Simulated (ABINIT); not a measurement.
# Quasiparticle gap of TlCl (Pm-3m) in ABINIT

How does a plane-wave GW calculation on TlCl (Pm-3m) run from the first input to the gap?

Program: ABINIT 10.8.3. Level of theory: PBE and many-body steps on it, plane waves. Results are calculated unless marked as measured.

The database entry behind the starting cell differs from later determinations by our own check (0.1 to 0.3 % short, probably kX units), so it need not match the best structure at ambient conditions.

## Step 1: The starting structure

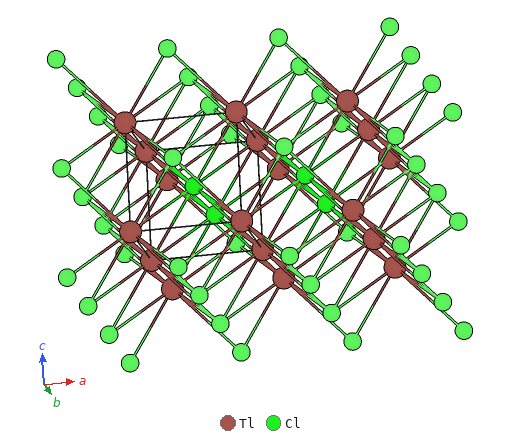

The cell as given, from a free direction (thallium brown, chlorine green). 2×2×1 cells are drawn. Some periodic images of atoms are drawn too.

The cell and positions come from the Crystallography Open Database and are kept as given unless a step says otherwise. Spin-orbit coupling is left out unless a step names it.

## Step 2: Ground state

This step: ABINIT 10.8.3; DFT, PBE, plane waves, norm-conserving pseudopotentials.

The ground-state density comes first.

Input file run.abi:

```
acell 3*1.0 Angstrom
rprim 
  3.834000000000 0.000000000000 0.000000000000
  0.000000000000 3.834000000000 0.000000000000
  0.000000000000 0.000000000000 3.834000000000
ntypat 2
znucl 81 17
natom 2
typat 1 2
xred 
  0.000000000000 0.000000000000 0.000000000000
  0.500000000000 0.500000000000 0.500000000000
pp_dirpath "pseudos"
pseudos "Tl.upf, Cl.upf"
ecut 34
ngkpt 6 6 6
nshiftk 1
shiftk 0 0 0
kptopt 1
chksymbreak 0
nband 19
occopt 1
tolvrs 1e-10
nstep 60
prtwf 0
optforces 0
optstress 0
indata_prefix "in"
outdata_prefix "out"
tmpdata_prefix "tmp"
```

Command:

```
OMP_NUM_THREADS=1 mpirun -n 4 abinit run.abi > log
```

Numbers of over 12 decimals in the logs are rounded to 6 here.

Log:

```text
.Version 10.8.3 of ABINIT. v10.8.2 released Aug 2026.

 Symmetries : space group Pm -3 m (#221); Bravais cP (primitive cubic)
================================================================================
 Values of the parameters that define the memory need of the present run
     intxc =       0    ionmov =       0      iscf =       7    lmnmax =       7
     lnmax =       7     mgfft =      40  mpssoang =       4    mqgrid =    3001
     natom =       2  nloc_mem =       1    nspden =       1   nspinor =       1
    nsppol =       1      nsym =      48    n1xccc =    2501    ntypat =       2
    occopt =       1   xclevel =       2
-    mband =          19        mffmem =           1         mkmem =           5
       mpw =        3635          nfft =       64000          nkpt =          20
================================================================================
  Rough estimation (10% accuracy) of disk space for files :
================================================================================

--------------------------------------------------------------------------------
------------- Echo of variables that govern the present computation ------------
--------------------------------------------------------------------------------
 -outvars: echo values of preprocessed input variables --------
            acell      1.8897261259E+00  1.8897261259E+00  1.8897261259E+00 Bohr

      chksymbreak           0
             ecut      3.40000000E+01 Hartree
-          fftalg         312

              ixc     -101130
              kpt      0.00000000E+00  0.00000000E+00  0.00000000E+00
                       1.66666667E-01  0.00000000E+00  0.00000000E+00
                       3.33333333E-01  0.00000000E+00  0.00000000E+00
                       5.00000000E-01  0.00000000E+00  0.00000000E+00
                       1.66666667E-01  1.66666667E-01  0.00000000E+00
                       3.33333333E-01  1.66666667E-01  0.00000000E+00
                       5.00000000E-01  1.66666667E-01  0.00000000E+00
                       3.33333333E-01  3.33333333E-01  0.00000000E+00
                       5.00000000E-01  3.33333333E-01  0.00000000E+00
   [... 9 further rows ...]
                       5.00000000E-01  5.00000000E-01  3.33333333E-01
                       5.00000000E-01  5.00000000E-01  5.00000000E-01
         kptrlatt        6    0    0      0    6    0      0    0    6
          kptrlen      4.34712598E+01
P           mkmem           5
            natom           2
            nband          19
            ngfft          40      40      40
             nkpt          20
            nstep          60
             nsym          48
           ntypat           2
              occ      2.000000  2.000000  2.000000  2.000000  2.000000  2.000000
                       2.000000  2.000000  2.000000  2.000000  2.000000  2.000000
                       2.000000  2.000000  0.000000  0.000000  0.000000  0.000000
                       0.000000
        optforces           0
        optstress           0
            prtwf           0
            rprim      3.8340000000E+00  0.0000000000E+00  0.0000000000E+00
[...]
spgroup         221

           tolvrs      1.00000000E-10

             xred      0.0000000000E+00  0.0000000000E+00  0.0000000000E+00
[...]
znucl       81.00000   17.00000

================================================================================

 chkinp: Checking input parameters for consistency.

================================================================================
== DATASET  1 ==================================================================
-   mpi_nproc: 4, omp_nthreads: 1 (-1 if OMP is not activated)

--- !DatasetInfo
iteration_state: {dtset: 1, }
dimensions: {natom: 2, nkpt: 20, mband: 19, nsppol: 1, nspinor: 1, nspden: 1, mpw: 3635, }
cutoff_energies: {ecut:  34.0, pawecutdg:  -1.0, }
electrons: {nelect:   2.80000000E+01, charge:   0.00000000E+00, occopt:   1.00000000E+00, tsmear:   1.00000000E-02, }

 Real(R)+Recip(G) space primitive vectors, cartesian coordinates (Bohr,Bohr^-1):
 R(1)=  7.2452100  0.0000000  0.0000000  G(1)=  0.1380222  0.0000000  0.0000000
 R(2)=  0.0000000  7.2452100  0.0000000  G(2)=  0.0000000  0.1380222  0.0000000
 R(3)=  0.0000000  0.0000000  7.2452100  G(3)=  0.0000000  0.0000000  0.1380222
 Unit cell volume ucvol=  3.8032330E+02 bohr^3
 Angles (23,13,12)=  9.00000000E+01  9.00000000E+01  9.00000000E+01 degrees

 getcut: wavevector=  0.0000  0.0000  0.0000  ngfft=  40  40  40
         ecut(hartree)=     34.000   => boxcut(ratio)=   2.10332

--- Pseudopotential description ------------------------------------------------
- Tl Generated using ONCVPSP code by D. R. Hamann
- 81.00000  21.00000  220201                  znucl, zion, pspdat
12 -101130 3 -1 2026                          pspcod,pspxc,lmax,lloc,mmax
     nproj     2     2     2     1
  pspatm : epsatm=   25.91746799
         --- l  ekb(1:nproj) -->
[...]
3    7.670230
 pspatm: atomic psp has been read  and splines computed

- Cl Generated using ONCVPSP code by D. R. Hamann
- 17.00000   7.00000  171031                  znucl, zion, pspdat
12 -101130 2 -1 1028                          pspcod,pspxc,lmax,lloc,mmax
     nproj     2     2     2     0
  pspatm : epsatm=    9.12776517
         --- l  ekb(1:nproj) -->
[...]
pspatm: atomic psp has been read  and splines computed

   9.81266528E+02                                ecore*ucvol(ha*bohr**3)
--------------------------------------------------------------------------------

_setup2: Arith. and geom. avg. npw (full set) are    3603.218    3603.190

================================================================================

--- !BeginCycle
iteration_state: {dtset: 1, }
solver: {iscf: 7, nstep: 60, nline: 4, wfoptalg: 0, }
tolerances: {tolvrs: 1.00E-10, }

     iter   Etot(hartree)      deltaE(h)  residm     vres2
 ETOT  1  -207.34824375950    -2.073E+02 1.997E-01 1.693E+02
 ETOT  2  -207.52225097145    -1.740E-01 1.014E-02 2.097E+01
 ETOT  3  -207.52734643875    -5.095E-03 1.095E-03 5.510E-01
 ETOT  4  -207.52740159514    -5.516E-05 4.386E-04 3.911E-02
 ETOT  5  -207.52740444130    -2.846E-06 3.905E-04 1.461E-03
 ETOT  6  -207.52740489636    -4.551E-07 5.673E-04 1.453E-04
 ETOT  7  -207.52740492022    -2.386E-08 5.594E-04 3.857E-07
 ETOT  8  -207.52740492026    -4.619E-11 1.352E-03 1.887E-08
 ETOT  9  -207.52740492027    -7.617E-12 4.966E-04 2.102E-10
 ETOT 10  -207.52740492027     7.105E-13 1.028E-03 6.485E-12

 At SCF step   10       vres2   =  6.48E-12 < tolvrs=  1.00E-10 =>converged.

--- !ResultsGS
iteration_state: {dtset: 1, }
comment   : Summary of ground state results
lattice_vectors:
- [  7.2452100,   0.0000000,   0.0000000, ]
- [  0.0000000,   7.2452100,   0.0000000, ]
- [  0.0000000,   0.0000000,   7.2452100, ]
lattice_lengths: [   7.24521,    7.24521,    7.24521, ]
lattice_angles: [ 90.000,  90.000,  90.000, ] # degrees, (23, 13, 12)
lattice_volume:   3.8032330E+02
convergence: {deltae:  7.105E-13, res2:  6.485E-12, residm:  1.028E-03, diffor:  0.000E+00, }
etotal    :  -2.07527405E+02
entropy   :   0.00000000E+00
fermie    :   1.51674752E-01
cartesian_stress_tensor: null
pressure_GPa: null
xred      :
- [  0.0000E+00,   0.0000E+00,   0.0000E+00, Tl]
- [  5.0000E-01,   5.0000E-01,   5.0000E-01, Cl]
cartesian_forces: null
force_length_stats: {min: null, max: null, mean: null, }

 Integrated electronic density in atomic spheres:
 ------------------------------------------------
 Atom  Sphere_radius  Integrated_density
    1        2.00000         17.30443292
    2        2.00000          5.01227145
================================================================================

 ----iterations are completed or convergence reached----

 Mean square residual over all n,k,spin=   39.897E-07; max=  10.285E-04
 reduced coordinates (array xred) for    2 atoms
       0.000000000000      0.000000000000      0.000000000000
       0.500000000000      0.500000000000      0.500000000000
 rms dE/dt=  0.0000E+00; max dE/dt=  0.0000E+00; dE/dt below (all hartree)
    1       0.000000000000      0.000000000000      0.000000000000
    2       0.000000000000      0.000000000000      0.000000000000

 cartesian coordinates (angstrom) at end:
    1      0.000000     0.000000     0.000000
    2      1.917000     1.917000     1.917000
 length scales=  1.889726125908  1.889726125908  1.889726125908 bohr
              =  1.000000000000  1.000000000000  1.000000000000 angstroms
 prteigrs : about to open file out_EIG
 Fermi (or HOMO) energy (hartree) =   0.15167   Average Vxc (hartree)=  -0.34691
 Eigenvalues (hartree) for nkpt=  20  k points:
 kpt#   1, nband= 19, wtk=  0.00463, kpt=  0.0000  0.0000  0.0000 (reduced coord)
  -4.45095   -2.43378   -2.43378   -2.43378   -0.35479   -0.21379   -0.21379   -0.20482
  -0.20482   -0.20482   -0.01582    0.09556    0.09556    0.09556    0.43826    0.43826
   0.43905    0.43905    0.43905
 prteigrs : prtvol=0 or 1, do not print more k-points.

--- !EnergyTerms
iteration_state     : {dtset: 1, }
comment             : Components of total free energy in Hartree
kinetic             :  5.87672399789319E+01
hartree             :  5.88722385028185E+01
xc                  : -3.88935656787647E+01
Ewald energy        : -1.12215170271148E+02
psp_core            :  2.58008525867890E+00
local_psp           : -1.92749954901235E+02
non_local_psp       :  1.61117221904496E+01
total_energy        : -2.07527404920269E+02
total_energy_eV     : -5.64710837191153E+03
band_energy         : -2.57240271554880E+01

== END DATASET(S) ==============================================================
================================================================================

 -outvars: echo values of variables after computation  --------
           etotal     -2.0752740492E+02
            nband          19
             nkpt          20
          spgroup         221
 [... the other variables as echoed above ...]

 Calculation completed.
```

Elapsed: 15 s, on 4 MPI ranks of Arm Neoverse V1, shared host; peak memory 0.3 GiB; 58 s of CPU time.

This step gave:

```yaml
total_energy: -5647.1084 eV
gap: 2.082 eV
k_of_the_valence_top: 0.5, 0, 0
k_of_the_conduction_bottom: 0.5, 0, 0
least_direct_gap: 2.082 eV
```

The gap is direct, at (0.500, 0.000, 0.000).

## Step 3: Bands along the symmetry lines

The cheap functional maps the bands first; the places of the edges decide which points the dearer methods must see.

Input file run.abi:

```
acell 3*1.0 Angstrom
rprim 
  3.834000000000 0.000000000000 0.000000000000
  0.000000000000 3.834000000000 0.000000000000
  0.000000000000 0.000000000000 3.834000000000
ntypat 2
znucl 81 17
natom 2
typat 1 2
xred 
  0.000000000000 0.000000000000 0.000000000000
  0.500000000000 0.500000000000 0.500000000000
pp_dirpath "pseudos"
pseudos "Tl.upf, Cl.upf"
ecut 34
iscf -2
irdden 1
kptopt 0
nkpt 50
kpt 
  0.00000000 0.00000000 0.00000000
  0.00000000 0.06250000 0.00000000
  0.00000000 0.12500000 0.00000000
  0.00000000 0.18750000 0.00000000
  0.00000000 0.25000000 0.00000000
  0.00000000 0.31250000 0.00000000
  0.00000000 0.37500000 0.00000000
  0.00000000 0.43750000 0.00000000
  0.00000000 0.50000000 0.00000000
  0.06250000 0.50000000 0.00000000
  0.12500000 0.50000000 0.00000000
  0.18750000 0.50000000 0.00000000
  0.25000000 0.50000000 0.00000000
  0.31250000 0.50000000 0.00000000
  0.37500000 0.50000000 0.00000000
  0.43750000 0.50000000 0.00000000
  0.50000000 0.50000000 0.00000000
  0.43750000 0.43750000 0.00000000
  0.37500000 0.37500000 0.00000000
  0.31250000 0.31250000 0.00000000
  0.25000000 0.25000000 0.00000000
  0.18750000 0.18750000 0.00000000
  0.12500000 0.12500000 0.00000000
  0.06250000 0.06250000 0.00000000
  0.00000000 0.00000000 0.00000000
  0.06250000 0.06250000 0.06250000
  0.12500000 0.12500000 0.12500000
  0.18750000 0.18750000 0.18750000
  0.25000000 0.25000000 0.25000000
  0.31250000 0.31250000 0.31250000
  0.37500000 0.37500000 0.37500000
  0.43750000 0.43750000 0.43750000
  0.50000000 0.50000000 0.50000000
  0.43750000 0.50000000 0.43750000
  0.37500000 0.50000000 0.37500000
  0.31250000 0.50000000 0.31250000
  0.25000000 0.50000000 0.25000000
  0.18750000 0.50000000 0.18750000
  0.12500000 0.50000000 0.12500000
  0.06250000 0.50000000 0.06250000
  0.00000000 0.50000000 0.00000000
  0.50000000 0.50000000 0.50000000
  0.50000000 0.50000000 0.43750000
  0.50000000 0.50000000 0.37500000
  0.50000000 0.50000000 0.31250000
  0.50000000 0.50000000 0.25000000
  0.50000000 0.50000000 0.18750000
  0.50000000 0.50000000 0.12500000
  0.50000000 0.50000000 0.06250000
  0.50000000 0.50000000 0.00000000
istwfk *1
nband 21
nbdbuf 2
tolwfr 1e-08
nstep 40
prtwf 0
prtvol 0
indata_prefix "in"
outdata_prefix "out"
tmpdata_prefix "tmp"
```

Log:

```text
.Version 10.8.3 of ABINIT. v10.8.2 released Aug 2026.

 Symmetries : space group Pm -3 m (#221); Bravais cP (primitive cubic)
[... echo of the input left out ...]
== DATASET  1 ==================================================================
-   mpi_nproc: 4, omp_nthreads: 1 (-1 if OMP is not activated)

--- !DatasetInfo
iteration_state: {dtset: 1, }
dimensions: {natom: 2, nkpt: 50, mband: 21, nsppol: 1, nspinor: 1, nspden: 1, mpw: 3695, }
cutoff_energies: {ecut:  34.0, pawecutdg:  -1.0, }
electrons: {nelect:   2.80000000E+01, charge:   0.00000000E+00, occopt:   1.00000000E+00, tsmear:   1.00000000E-02, }

 Real(R)+Recip(G) space primitive vectors, cartesian coordinates (Bohr,Bohr^-1):
 R(1)=  7.2452100  0.0000000  0.0000000  G(1)=  0.1380222  0.0000000  0.0000000
 R(2)=  0.0000000  7.2452100  0.0000000  G(2)=  0.0000000  0.1380222  0.0000000
 R(3)=  0.0000000  0.0000000  7.2452100  G(3)=  0.0000000  0.0000000  0.1380222
 Unit cell volume ucvol=  3.8032330E+02 bohr^3
 Angles (23,13,12)=  9.00000000E+01  9.00000000E+01  9.00000000E+01 degrees

 getcut: wavevector=  0.0000  0.0000  0.0000  ngfft=  40  40  40
         ecut(hartree)=     34.000   => boxcut(ratio)=   2.10332

--- Pseudopotential description ------------------------------------------------
- Tl Generated using ONCVPSP code by D. R. Hamann
- 81.00000  21.00000  220201                  znucl, zion, pspdat
12 -101130 3 -1 2026                          pspcod,pspxc,lmax,lloc,mmax
     nproj     2     2     2     1
  pspatm : epsatm=   25.91746799
         --- l  ekb(1:nproj) -->
             0   15.652818    1.765788
             1    7.550351    1.235040
             2    3.870454    0.539641
             3    7.670230
 pspatm: atomic psp has been read  and splines computed

- Cl Generated using ONCVPSP code by D. R. Hamann
- 17.00000   7.00000  171031                  znucl, zion, pspdat
12 -101130 2 -1 1028                          pspcod,pspxc,lmax,lloc,mmax
     nproj     2     2     2     0
  pspatm : epsatm=    9.12776517
         --- l  ekb(1:nproj) -->
[...]
pspatm: atomic psp has been read  and splines computed

--------------------------------------------------------------------------------

================================================================================
 prteigrs : about to open file out_EIG
 Non-SCF case, kpt    1 (  0.00000  0.00000  0.00000), residuals and eigenvalues=
  6.56E-09  2.23E-09  2.80E-09  9.57E-09  3.61E-09  3.44E-09  7.49E-09  2.98E-09
  4.32E-09  5.34E-09  2.54E-09  1.89E-09  2.45E-09  3.65E-09  2.62E-09  7.58E-09
  2.27E-09  6.99E-09  7.53E-09  2.70E-05  8.19E-08
 -4.4509E+00 -2.4338E+00 -2.4338E+00 -2.4338E+00 -3.5479E-01 -2.1379E-01
 -2.1379E-01 -2.0482E-01 -2.0482E-01 -2.0482E-01 -1.5821E-02  9.5562E-02
  9.5562E-02  9.5562E-02  4.3826E-01  4.3826E-01  4.3905E-01  4.3905E-01
[...]
Non-SCF case, kpt    3 (  0.00000  0.12500  0.00000), residuals and eigenvalues=
[...]
5.82E-09  6.99E-09  4.71E-09  1.63E-04  7.56E-05
[...]
Non-SCF case, kpt   49 (  0.50000  0.50000  0.06250), residuals and eigenvalues=
[...]
Non-SCF case, kpt   50 (  0.50000  0.50000  0.00000), residuals and eigenvalues=
[...]
-2.0697E-01 -2.0697E-01 -2.0569E-01 -2.0238E-01  2.8099E-02  4.1896E-02
  4.1896E-02  1.1301E-01  3.3131E-01  3.3131E-01  4.6042E-01  4.6295E-01
[...]
--- !ResultsGS
iteration_state: {dtset: 1, }
comment   : Summary of ground state results
lattice_vectors:
- [  7.2452100,   0.0000000,   0.0000000, ]
- [  0.0000000,   7.2452100,   0.0000000, ]
- [  0.0000000,   0.0000000,   7.2452100, ]
lattice_lengths: [   7.24521,    7.24521,    7.24521, ]
lattice_angles: [ 90.000,  90.000,  90.000, ] # degrees, (23, 13, 12)
lattice_volume:   3.8032330E+02
convergence: {deltae:  0.000E+00, res2:  0.000E+00, residm:  9.966E-09, diffor:  0.000E+00, }
etotal    :  -2.07527405E+02
entropy   :   0.00000000E+00
fermie    :   1.51674752E-01
cartesian_stress_tensor: null
pressure_GPa: null
xred      :
- [  0.0000E+00,   0.0000E+00,   0.0000E+00, Tl]
- [  5.0000E-01,   5.0000E-01,   5.0000E-01, Cl]
cartesian_forces: null
force_length_stats: {min: null, max: null, mean: null, }

 Integrated electronic density in atomic spheres:
 ------------------------------------------------
 Atom  Sphere_radius  Integrated_density
[...]
================================================================================

 ----iterations are completed or convergence reached----

 Mean square residual over all n,k,spin=   49.840E-10; max=  99.655E-10
 reduced coordinates (array xred) for    2 atoms
       0.000000000000      0.000000000000      0.000000000000
       0.500000000000      0.500000000000      0.500000000000

 cartesian coordinates (angstrom) at end:
    1      0.000000     0.000000     0.000000
    2      1.917000     1.917000     1.917000
 length scales=  1.889726125908  1.889726125908  1.889726125908 bohr
              =  1.000000000000  1.000000000000  1.000000000000 angstroms
 prteigrs : about to open file out_EIG
 Eigenvalues (hartree) for nkpt=  50  k points:
 kpt#   1, nband= 21, wtk=  1.00000, kpt=  0.0000  0.0000  0.0000 (reduced coord)
[...]
kpt#   2, nband= 21, wtk=  1.00000, kpt=  0.0000  0.0625  0.0000 (reduced coord)
[...]
kpt#   3, nband= 21, wtk=  1.00000, kpt=  0.0000  0.1250  0.0000 (reduced coord)
[...]
kpt#  49, nband= 21, wtk=  1.00000, kpt=  0.5000  0.5000  0.0625 (reduced coord)
[...]
0.44385    0.46496    0.56982    0.56982    0.59561
 kpt#  50, nband= 21, wtk=  1.00000, kpt=  0.5000  0.5000  0.0000 (reduced coord)
  -4.45086   -2.43379   -2.43379   -2.43377   -0.34165   -0.21025   -0.20697   -0.20697
  -0.20569   -0.20238    0.02810    0.04190    0.04190    0.11301    0.33131    0.33131
   0.46042    0.46295    0.56725    0.56725    0.57450

== END DATASET(S) ==============================================================
================================================================================

 -outvars: echo values of variables after computation  --------
            nband          21
             nkpt          50
          spgroup         221
 [... the other variables as echoed above ...]

 Calculation completed.
```

The job ended after 17 s (4 MPI ranks; peak memory 0.3 GiB; 68 s of CPU time).

Numbers from this step:

```yaml
gap: 2.082 eV
k_of_the_valence_top: 0, 0.5, 0
k_of_the_conduction_bottom: 0, 0.5, 0
least_direct_gap: 2.082 eV
```

The gap is 2.082 eV, as in the run before at this level.

Electronic bands along the path, in eV, zero at the top of the highest filled band:

| point | band 11 | band 12 | band 13 | band 14 | band 15 | band 16 | band 17 | band 18 |
| --- | --- | --- | --- | --- | --- | --- | --- | --- |
| Γ | -4.56 | -1.53 | -1.53 | -1.53 | 7.80 | 7.80 | 7.82 | 7.82 |
| X | -5.44 | -1.10 | -1.10 | 0.00 | 2.08 | 6.56 | 6.56 | 8.73 |
| M | -3.36 | -2.99 | -2.99 | -1.05 | 4.89 | 4.89 | 8.40 | 8.47 |
| Γ | -4.56 | -1.53 | -1.53 | -1.53 | 7.80 | 7.80 | 7.82 | 7.82 |
| R | -2.16 | -2.02 | -2.02 | -2.02 | 2.54 | 2.54 | 2.54 | 12.84 |
| X | -5.44 | -1.10 | -1.10 | 0.00 | 2.08 | 6.56 | 6.56 | 8.73 |
| jump to R | -2.16 | -2.02 | -2.02 | -2.02 | 2.54 | 2.54 | 2.54 | 12.84 |
| M | -3.36 | -2.99 | -2.99 | -1.05 | 4.89 | 4.89 | 8.40 | 8.47 |

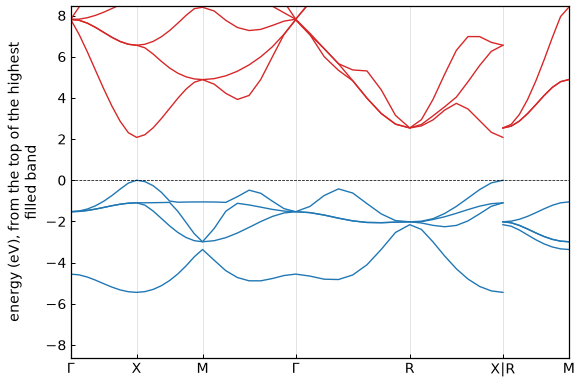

Electronic bands along the path; lines of filled and empty bands in two colours.

(Continued in part 2 of 2.)

[Paths, hosts, dates, memory and timing lines, banners, echoed tables and standing remarks are left out of the program output.]

[Logs are printed without paths, hosts, clocks, repeated set-up lines and the standing remarks that a program may print on its own settings, such as how far it seeks lower states.]

[Runs of the session that timed out or met a known fault of the program may be left out.]

[Hosts, paths, dates, database ids (printed as entryN), source tags and the programs' standing remarks are cut or masked in the printed files.]

[G0W0 gaps are taken among the corrected bands and points alone; a level outside them can change the order at an edge.]

[Where the unnamed code stands beside ABINIT at settings called matched, ABINIT's density can come from a denser mesh and the files from another edition; pairs whose starting gaps differed by over 0.03 eV were left out, so agreement reads better than it is.]
